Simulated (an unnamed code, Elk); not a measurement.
## Optical response of a layer of CdCl2 (model structure)

Aim: how much light one layer of CdCl2 (model structure) absorbs, and at which energies. The cell was made here by substitution or stacking, whether or not such a phase is known. The cell is first relaxed with the unnamed code.

Program: Elk 11.2.3 (patched build). Level of theory: DFT, PBE, all-electron APW+lo, Dirac cores, scalar-relativistic bands, independent-particle optical response without local fields. Results are calculated unless marked as measured.

## 1. The starting structure

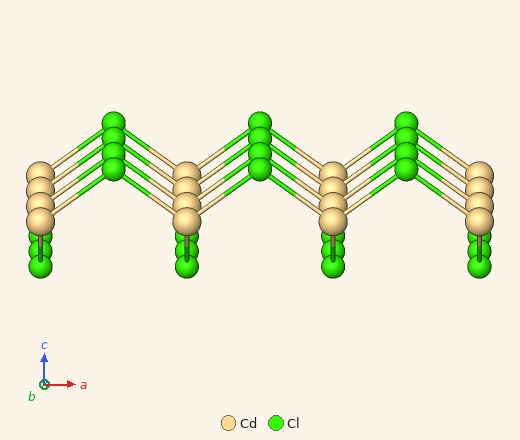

Start, viewed nearly edge on; cadmium orange, chlorine green. 3×3×1 cells are drawn. Some periodic images of atoms are drawn too.

The cell holds 3 atoms: 1 Cd and 2 Cl. Its edges and angles: a = 3.925 Å, b = 3.925 Å, c = 29.459 Å, α = 90.0°, β = 90.0°, γ = 90.0°. All Zn replaced by Cd in a single layer of ZnCl2. Vacuum lies along c. The height across the vacuum is the one that the program set for its solve, not the one typed.

## 2. Relaxation

Spectra hang on bond lengths, so the cell is first brought to its minimum.

This step: DFT, PBE, plane-wave PAW, default files, scalar-relativistic, relaxation (unnamed code).

File input.yaml:

```yaml
crystal:
  lattice:
    - [3.92472393, 0.0, 0.0]
    - [0.0, 3.92472393, 0.0]
    - [0.0, 0.0, 18.6675]
  atoms:
    - { symbol: Cd, position: [0.0, 0.0, 0.5] }
    - { symbol: Cl, position: [0.5, 0.0, 0.57578716] }
    - { symbol: Cl, position: [0.0, 0.5, 0.42421284] }
  periodic: [true, true, false]
kpoints:
  mp_grid: { grid: [6, 6, 1] }
scf:
  occupations: { method: fermi_dirac, width: 0.05 }
hamiltonian:
  xc: pbe
output:
  forces: true
  stress: true
relax:
  f_tol: 0.02
  max_steps: 50
  cell: {}
```

On the command line:

```
$ dft run input.yaml --threads 4 --pin off --max-ram 8192MiB --backend cpu --events-out ev --progress --plain --runs-dir out
```

Numbers of over 12 decimals in the logs are rounded to 6 here.

The log of the run:

```text
Warning: crystal.periodic: the lattice vector that does not repeat stood 0.000° off the slab's normal, 18.668 Å along it as the deck builds it. The run solves the slab on a vector along the normal, 29.459 Å long, with every atom where it was (on the deck's vector they left 15.84 Å outside them, and the widest stretch free of ions among them is 1.41 Å). A fractional position that the run reports is one of the run's ce [...]
crystal.periodic: the lattice vector that does not repeat stood 0.000° off the slab's normal, 18.668 Å along it as the deck builds it. The run solves the slab on a vector along the normal, 29.459 Å long, with every atom where it was (on the deck's vector they left 15.84 Å outside them, and the widest stretch free of ions among them is 1.41 Å). A fractional position that the run reports is one of the run's cell, which [...]
Engine: dft, aarch64-unknown-linux-gnu
Pseudopotentials: kind: paw
Pseudopotential: Cd, paw, valence charge 20, recommended cutoff 420 eV (normal), Cd.paw
Pseudopotential: Cl, paw, valence charge 7, recommended cutoff 420 eV (normal), Cl.paw
Functional definition: PBE
  parameter kappa = 0.804
  parameter beta = 0.066725
  exchange = pbe_x(kappa = kappa, mu = beta*pi^2/3)
  correlation = pbe_c(beta = beta)
Crystal: 3 atoms, lattice volume = 453.771 Å³
Basis set: ecut = 420 eV, 8963 PW (Γ), exchange–correlation on 54×54×400 points (8 copies of the dense FFT grid, shifted against one another)
Bands: 21, of which v1, the nominal top of the filled ones, is band 17 counted from 1 (16 counted from 0)
Symmetry: 8 space group operations
Space group: P-4m2 (ITA 115), of the structure as read, at distance tolerance 7.7e-5 Å
k-points: 10 of 36
Non-local potential: Cd, projectors of the file, l = 0: 3, l = 1: 2, l = 2: 2, l = 3: 1
Non-local potential: Cl, projectors of the file, l = 0: 2, l = 1: 2, l = 2: 2
PAW form: soft (Blöchl's): semilocal exchange-correlation on the pseudo side does not see the compensation charge
PAW one-centre angular grid: Cd, 590 points (default); XC on 64 Gauss nodes
PAW one-centre angular grid: Cl, 110 points (default); XC on 64 Gauss nodes
Initial density: superposition of atomic densities (neutral atoms: chi_scale 0, normalization atom), corrected by the library's trained network
Initial wavefunctions: pseudopotential atomic-orbital guess
Functional: x = pbe(κ = 0.804, μ = 0.219515), c = pbe(β = 0.066725)
SCF iter   1: F=—  HF=-10416.495396 eV  |F-HF|=—  |Δ(HF+E_count)|=         —  Δρ=3.71e-4  dr2=1.79e-3  ethr=1.77e-3  ⟨swp⟩=12.7  Hψ=1631  notcnv=0
preconditioner: auto → Resta (q_TF=auto, 1.771 Å⁻¹)  ε∞=1.5  [insulator: Δε(μ)=3.976 eV  Ē_g=12.382 eV  σ=0.050 eV  W_gap=1.00  n_scr=44 (ndim 8)  ℏωp=8.9 eV  f_vac=0.797  D(μ)=0.00/eV (n_scr^D=0)  ε∞_Penn≈1.5  vacuum switching on, ρ_ref=1.1e-2 e/Å³]
SCF iter   2: F=—  HF=-10416.497550 eV  |F-HF|=—  |Δ(HF+E_count)|=   2.15e-3  Δρ=2.53e-4  dr2=5.77e-4  ethr=5.26e-6  ⟨swp⟩=3.4  Hψ=621  notcnv=0
SCF iter   3: F=—  HF=-10416.497687 eV  |F-HF|=—  |Δ(HF+E_count)|=   1.37e-4  Δρ=9.49e-5  dr2=6.88e-5  ethr=1.70e-6  ⟨swp⟩=2.1  Hψ=315  notcnv=0
SCF iter   4: F=—  HF=-10416.498104 eV  |F-HF|=—  |Δ(HF+E_count)|=   4.17e-4  Δρ=4.27e-5  dr2=1.01e-5  ethr=2.02e-7  ⟨swp⟩=3.0  Hψ=444  notcnv=0
SCF iter   5: F=—  HF=-10416.498112 eV  |F-HF|=—  |Δ(HF+E_count)|=   8.48e-6  Δρ=1.23e-5  dr2=1.49e-6  ethr=2.98e-8  ⟨swp⟩=2.6  Hψ=410  notcnv=0
SCF iter   6: F=-10416.498112 eV  HF=-10416.498112 eV  |F-HF|=4.08e-8  |Δ(HF+E_count)|=   1.94e-7  Δρ=3.64e-6  dr2=5.91e-8  ethr=2.94e-10  ⟨swp⟩=5.1  Hψ=1143  notcnv=0
SCF 1 converged in 6 iterations: F = -10416.498112 eV  dr2 = 5.91e-8
  greatest PAW one-centre occupation: 1.000 electrons in one spin orbital (limit 2), on the Cd atom at site 0 (counted from 0), in its partial waves of l = 0
relax step   1: F+E_penalty+E_count = -10416.49811192 eV  Δ(F+E_penalty+E_count) = +0.000e0 eV  max|allowed force component| = 8.315e-1 eV/Å  Δτ_max = 0.0000 Å  P = +2.542 N/m  Ω = 453.771 Å³  fix = [c, alpha, beta]  reactions: c +0.000 N/m  (6 SCF iters, dr2 threshold 1.00e-7 eV, accepted)
Crystal: 3 atoms, lattice volume = 462.767 Å³
Basis set: ecut = 420 eV, 9099 PW (Γ), exchange–correlation on 54×54×400 points (8 copies of the dense FFT grid, shifted against one another)
Initial density: handed on by an earlier stage of this run
Initial wavefunctions: those handed on with the density
iter 1 solved again at ethr=5.88e-5 eV; its pass at ethr=3.10e-3 eV (dr2=2.00e-2 eV) is discarded
SCF iter   1: F=—  HF=-10416.616743 eV  |F-HF|=—  |Δ(HF+E_count)|=         —  Δρ=1.66e-3  dr2=2.04e-2  ethr=5.88e-5  ⟨swp⟩=2.0  Hψ=1464  notcnv=0
preconditioner: auto → Resta (q_TF=auto, 1.766 Å⁻¹)  ε∞=1.5  [insulator: Δε(μ)=3.718 eV  Ē_g=12.025 eV  σ=0.050 eV  W_gap=1.00  n_scr=44 (ndim 8)  ℏωp=8.8 eV  f_vac=0.793  D(μ)=0.00/eV (n_scr^D=0)  ε∞_Penn≈1.5  vacuum switching on, ρ_ref=1.0e-2 e/Å³]
SCF iter   2: F=—  HF=-10416.611358 eV  |F-HF|=—  |Δ(HF+E_count)|=   5.38e-3  Δρ=7.91e-4  dr2=1.44e-3  ethr=5.88e-5  ⟨swp⟩=2.3  Hψ=308  notcnv=0
SCF iter   3: F=—  HF=-10416.611179 eV  |F-HF|=—  |Δ(HF+E_count)|=   1.79e-4  Δρ=3.36e-4  dr2=2.69e-4  ethr=4.25e-6  ⟨swp⟩=2.7  Hψ=370  notcnv=0
SCF iter   4: F=—  HF=-10416.611287 eV  |F-HF|=—  |Δ(HF+E_count)|=   1.08e-4  Δρ=6.07e-5  dr2=1.07e-5  ethr=7.92e-7  ⟨swp⟩=2.2  Hψ=331  notcnv=0
SCF iter   5: F=—  HF=-10416.611291 eV  |F-HF|=—  |Δ(HF+E_count)|=   3.65e-6  Δρ=1.64e-5  dr2=7.54e-7  ethr=3.15e-8  ⟨swp⟩=3.2  Hψ=432  notcnv=0
SCF iter   6: F=-10416.611291 eV  HF=-10416.611291 eV  |F-HF|=2.00e-8  |Δ(HF+E_count)|=   4.36e-7  Δρ=3.91e-6  dr2=4.62e-8  ethr=8.82e-10  ⟨swp⟩=6.0  Hψ=877  notcnv=0
SCF 2 converged in 6 iterations: F = -10416.611291 eV  dr2 = 4.62e-8
relax step   2: F+E_penalty+E_count = -10416.61129107 eV  Δ(F+E_penalty+E_count) = -1.132e-1 eV  max|allowed force component| = 4.606e-2 eV/Å  Δτ_max = 0.1003 Å  P = +0.542 N/m  Ω = 462.767 Å³  energy of the carried Pulay correction = -2.534e-4 eV  fix = [c, alpha, beta]  reactions: c +0.000 N/m  (6 SCF iters, dr2 threshold 3.00e-7 eV, accepted)
Crystal: 3 atoms, lattice volume = 468.809 Å³
Basis set: ecut = 420 eV, 9179 PW (Γ), exchange–correlation on 54×54×400 points (8 copies of the dense FFT grid, shifted against one another)
iter 1 solved again at ethr=3.41e-7 eV; its pass at ethr=3.10e-3 eV (dr2=1.16e-4 eV) is discarded
SCF iter   1: F=—  HF=-10416.616449 eV  |F-HF|=—  |Δ(HF+E_count)|=         —  Δρ=1.57e-4  dr2=1.52e-4  ethr=3.41e-7  ⟨swp⟩=4.4  Hψ=1609  notcnv=0
preconditioner: auto → Resta (q_TF=auto, 1.762 Å⁻¹)  ε∞=1.5  [insulator: Δε(μ)=3.648 eV  Ē_g=12.025 eV  σ=0.050 eV  W_gap=1.00  n_scr=44 (ndim 8)  ℏωp=8.7 eV  f_vac=0.793  D(μ)=0.00/eV (n_scr^D=0)  ε∞_Penn≈1.5  vacuum switching on, ρ_ref=1.0e-2 e/Å³]
SCF iter   2: F=—  HF=-10416.616451 eV  |F-HF|=—  |Δ(HF+E_count)|=   2.07e-6  Δρ=7.74e-5  dr2=2.70e-5  ethr=3.41e-7  ⟨swp⟩=2.0  Hψ=263  notcnv=0
SCF iter   3: F=—  HF=-10416.616456 eV  |F-HF|=—  |Δ(HF+E_count)|=   5.72e-6  Δρ=2.79e-5  dr2=5.17e-6  ethr=7.93e-8  ⟨swp⟩=2.4  Hψ=333  notcnv=0
SCF iter   4: F=-10416.616457 eV  HF=-10416.616457 eV  |F-HF|=5.23e-8  |Δ(HF+E_count)|=   3.29e-7  Δρ=8.07e-6  dr2=2.32e-7  ethr=8.82e-10  ⟨swp⟩=4.9  Hψ=1111  notcnv=0
SCF 3 converged in 4 iterations: F = -10416.616457 eV  dr2 = 2.32e-7
relax step   3: F+E_penalty+E_count = -10416.61645669 eV  Δ(F+E_penalty+E_count) = -5.166e-3 eV  max|allowed force component| = 1.100e-2 eV/Å  Δτ_max = 0.0036 Å  P = +0.312 N/m  Ω = 468.809 Å³  energy of the carried Pulay correction = -4.208e-4 eV  fix = [c, alpha, beta]  reactions: c +0.000 N/m  (4 SCF iters, dr2 threshold 3.00e-7 eV, accepted)
[...]
relax step   4: F+E_penalty+E_count = -10416.62222031 eV  Δ(F+E_penalty+E_count) = -5.764e-3 eV  max|allowed force component| = 4.986e-2 eV/Å  Δτ_max = 0.0258 Å  P = -0.015 N/m  Ω = 483.610 Å³  energy of the carried Pulay correction = -8.218e-4 eV  fix = [c, alpha, beta]  reactions: c -0.000 N/m  (6 SCF iters, dr2 threshold 1.48e-7 eV, accepted)
[...]
relax step   5: F+E_penalty+E_count = -10416.62297504 eV  Δ(F+E_penalty+E_count) = -7.547e-4 eV  max|allowed force component| = 2.612e-2 eV/Å  Δτ_max = 0.0153 Å  P = -0.040 N/m  Ω = 488.448 Å³  energy of the carried Pulay correction = -9.502e-4 eV  fix = [c, alpha, beta]  reactions: c -0.000 N/m  (5 SCF iters, dr2 threshold 1.55e-7 eV, accepted)
[...]
relax step   6: F+E_penalty+E_count = -10416.62310358 eV  Δ(F+E_penalty+E_count) = -1.285e-4 eV  max|allowed force component| = 9.265e-4 eV/Å  Δτ_max = 0.0067 Å  P = +0.008 N/m  Ω = 489.140 Å³  energy of the carried Pulay correction = -9.685e-4 eV  fix = [c, alpha, beta]  reactions: c +0.000 N/m  (5 SCF iters, dr2 threshold 4.27e-8 eV, accepted)
Basis set: ecut = 420 eV, 9611 PW (Γ), exchange–correlation on 60×60×400 points (8 copies of the dense FFT grid, shifted against one another)
Initial wavefunctions: pseudopotential atomic-orbital guess (no wavefunctions were taken with the density)
iter 1 solved again at ethr=5.65e-6 eV; its pass at ethr=3.10e-3 eV (dr2=1.92e-3 eV) is discarded
SCF iter   1: F=—  HF=-10416.623819 eV  |F-HF|=—  |Δ(HF+E_count)|=         —  Δρ=5.21e-5  dr2=2.23e-6  ethr=5.65e-6  ⟨swp⟩=4.0  Hψ=2190  notcnv=0
eigensolver tolerance schedule: the retry pair's looser diagonalisation over-reported the residual by 861.44 of it (diagonalisation noise at an unbounded share of the residual, at the tolerance the schedule requests for it); recorded, not acted on — ethr = c·dr2/N_el stays at c = 1.0e-1
preconditioner: auto → Resta (q_TF=auto, 1.749 Å⁻¹)  ε∞=1.5  [insulator: Δε(μ)=3.645 eV  Ē_g=11.988 eV  σ=0.050 eV  W_gap=1.00  n_scr=44 (ndim 8)  ℏωp=8.6 eV  f_vac=0.797  D(μ)=0.00/eV (n_scr^D=0)  ε∞_Penn≈1.5  vacuum switching on, ρ_ref=1.0e-2 e/Å³]
SCF iter   2: F=—  HF=-10416.623923 eV  |F-HF|=—  |Δ(HF+E_count)|=   1.05e-4  Δρ=2.33e-5  dr2=5.36e-7  ethr=6.55e-9  ⟨swp⟩=3.6  Hψ=521  notcnv=0
SCF iter   3: F=—  HF=-10416.623948 eV  |F-HF|=—  |Δ(HF+E_count)|=   2.44e-5  Δρ=6.66e-6  dr2=6.84e-8  ethr=1.58e-9  ⟨swp⟩=2.1  Hψ=301  notcnv=0
SCF iter   4: F=—  HF=-10416.623951 eV  |F-HF|=—  |Δ(HF+E_count)|=   3.16e-6  Δρ=1.20e-6  dr2=3.77e-9  ethr=2.01e-10  ⟨swp⟩=2.8  Hψ=397  notcnv=0
SCF iter   5: F=—  HF=-10416.623951 eV  |F-HF|=—  |Δ(HF+E_count)|=   1.69e-7  Δρ=3.74e-7  dr2=2.04e-10  ethr=1.11e-11  ⟨swp⟩=3.3  Hψ=412  notcnv=0
SCF iter   6: F=-10416.623951 eV  HF=-10416.623951 eV  |F-HF|=1.05e-9  |Δ(HF+E_count)|=   3.94e-8  Δρ=6.35e-8  dr2=1.72e-11  ethr=1.00e-12  ⟨swp⟩=6.5  Hψ=1326  notcnv=0
SCF 7 converged in 6 iterations: F = -10416.623951 eV  dr2 = 1.72e-11
relax step   7: F+E_penalty+E_count = -10416.62395107 eV  Δ(F+E_penalty+E_count) = -8.475e-4 eV  max|allowed force component| = 8.622e-4 eV/Å  Δτ_max = 0.0000 Å  P = +0.004 N/m  Ω = 489.140 Å³  fix = [c, alpha, beta]  reactions: c +0.000 N/m  stress off target by 4.50e-3 N/m on what of the cell is left free  SCF on the basis re-selected at this cell (its energy is not comparable with the rows above)  (6 SCF iters)
basis re-selected at this cell: Δ(F+E_penalty+E_count) = -8.475e-4 eV, ΔP = -0.003 N/m vs the last step (what re-selecting the basis moved, of the pressure what is left beyond the Pulay correction that the steps carried, after the strain that the cell walked since its last selection, with what the two solves' SCF thresholds leave and, on support functions, any second-order correction that the steps lacked; it is no measure of the basis error at this ecutwfc). The dense FFT grid was sized anew with the basis: this SCF ran on 30×30×200 points, the steps before it on 27×27×200, so part of this shift can come from that change (see relax.cell in the input reference). [rest of the remark cut]
SCF converged after 6 iterations
Free energy (F): -10416.623951 eV
Harris-Foulkes:  -10416.623951 eV  (|F-HF|=1.05e-9)
Internal energy: -10416.623951 eV  (E = F + TS)
E sigma→0 (E₀):  -10416.623951 eV
Fermi energy:    -6.083453 eV
--- Per-component energies (eV) ---
  E_band       = -964.095569
  E_kinetic    = 824.953004
  E_local      = -43499.176820  (includes V_loc(G=0)·N_el)
  E_nonlocal   = 91.934935
  E_hartree    = 21308.705762
  E_xc         = -389.204714
  E_vxc        = -463.192692  (∫ρ·V_xc dr)
  E_paw        = -5403.217173  (= ΣΔE_a)
  E_vpaw       = -536.025757  (= ΣTr[D̂ρ^β])
  E_aug_tail   = 0.000195  (compensation charges beyond the density's cutoff)
  E_ewald      = 16649.380861
  E_smearing   = -0.000000  (= −TS)
  E_closure    = -0.000000  (closes the sum)
  Σ components = -10416.623951   (vs F -10416.623951, Δ=0.00e0)
--- Forces (eV/Å), atoms counted from 1 ---
  atom   1  Cd    -0.00000000    -0.00000000    -0.00000000
  atom   2  Cl     0.00000000     0.00000000     0.00086224
  atom   3  Cl     0.00000000     0.00000000    -0.00086224
  max |Σ_I F_I| component: 7.36e-17 eV/Å
--- 2D stress c σ (N/m, compression-positive) ---
        0.004497      -0.000000      -0.000000
       -0.000000       0.004497       0.000000
       -0.000000       0.000000       0.000000
  P = ½ c Tr σ = 0.0045 N/m
--- Relaxed structure (6 steps of the walk, 6 accepted, 1 SCFs on fresh bases) ---
  F+E_penalty+E_count = -10416.62395107 eV   max|allowed force component| = 8.622e-4 eV/Å   (the final SCF, on the basis selected at the relaxed cell)
  cell:  # Å, volume = 489.1405 Å³
    - [4.074812, 0, 0]
    - [0, 4.074812, 0.0]
    - [0, 0.0, 29.4590272372]
  atoms:
    - { symbol: Cd, position: [0, 0, 0.316838] }
    - { symbol: Cl, position: [0.5, 0, 0.366519] }
    - { symbol: Cl, position: [0, 0.5, 0.267157] }
```

Elapsed: 11 s, on 4 threads of Arm Neoverse V2, shared host; peak memory 0.66 GiB.

With the open boundary the program solves in a cell lengthened to 29.5 Å along the normal; volumes below are of that cell.

Relaxation path:

```csv
step,energy less that of the first step (eV),largest force component (eV/Å),volume (Å³)
1,0.0000,0.8315,453.77
2,-0.1132,0.0461,462.77
3,-0.1183,0.0110,468.81
4,-0.1241,0.0499,483.61
5,-0.1249,0.0261,488.45
6,-0.1250,0.0009,489.14
7*,-0.1258,0.0009,489.14
```

Relaxation steps marked * repeat the geometry before them on a plane-wave basis chosen anew for their cell, so energy and pressure can jump there.

Forces are held to the 8 operations that the run works with; a distortion that breaks them can't arise in this run.

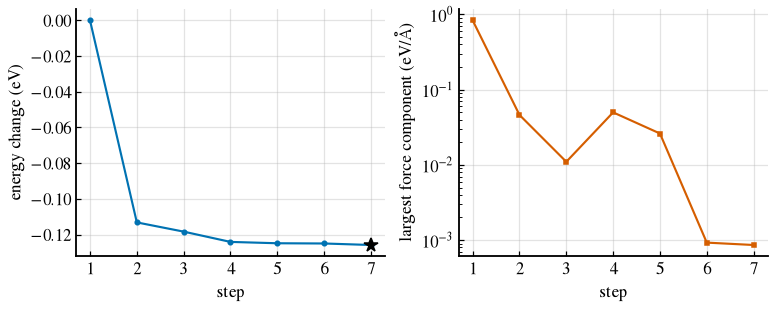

Energy and largest force along the relaxation. Stars mark steps on a basis chosen anew.

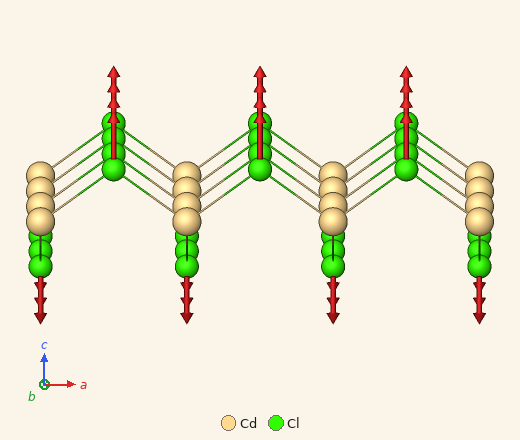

Displacements in the relaxation, exaggerated, measured against the changing cell; the longest in the cell stands for 0.05 Å. 3×3×1 cells are drawn. Some periodic images of atoms are drawn too.

```csv
cell as run,before,after,change
a (Å),3.925,4.075,+3.8 %
b (Å),3.925,4.075,+3.8 %
```

The atoms that moved most (Å, along periodic axes as changes of fractional coordinates times the final cell, across vacuum about the mean position):

```csv
atom,dx,dy,dz,length
Cl3,0.000,0.000,-0.049,0.049
Cl2,0.000,0.000,0.049,0.049
```

Final coordinates:

```xyz
3
Lattice="4.0748 0.0000 0.0000 0.0000 4.0748 0.0000 0.0000 0.0000 29.4590" Properties=species:S:1:pos:R:3
Cd    0.0000    0.0000    9.3338
Cl    2.0374    0.0000   10.7973
Cl    0.0000    2.0374    7.8702
```

The relaxation ends with a largest force component of 8.6e-4 eV/Å.

(Continued in part 2 of 2.)

[Machine, clock and banner lines and Python warnings are left out of the logs.]

[Logs are printed without paths, hosts, clocks, repeated set-up lines and the standing remarks that a program may print on its own settings, such as how far it seeks lower states.]

[Hosts, paths, dates, database ids (printed as entryN), source tags and the programs' standing remarks are cut or masked in the printed files.]
